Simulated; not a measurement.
# How the atoms sit in RbLuS₂

RbLuS₂, trigonal, space group R3̄m (No. 166), a = 3.906 Å and c = 22.715 Å. This is the relaxed structure, by PBEsol.

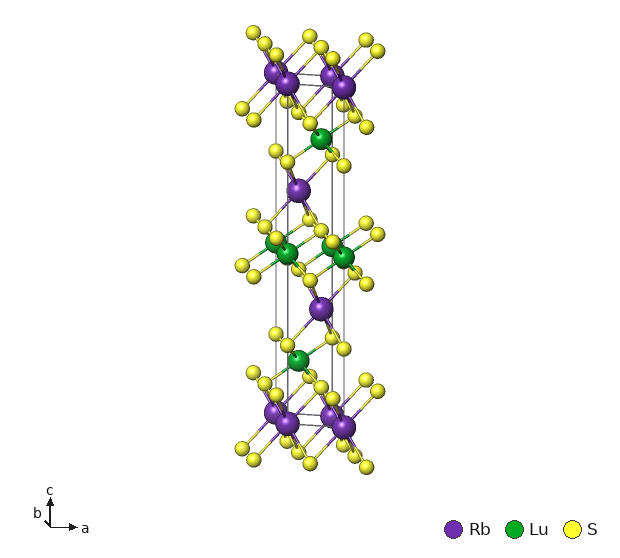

The frame is the conventional cell. Atoms beyond the cell are drawn where they complete the neighbours of those inside.

## Questions

1. How many S atoms surround each Rb, and how far away?
2. How many S atoms surround each Lu, and how are they arranged?

## Answers

1. Six S, 3.24 Å away.
2. Six S, at the corners of an octahedron, 2.68 Å away.

Measured cost: 55 s on 4 threads of Arm Neoverse V2, shared host (cell relaxation, PBEsol, RbLuS2, 4 atoms, k-mesh 12×12×12, cutoff 420 eV).
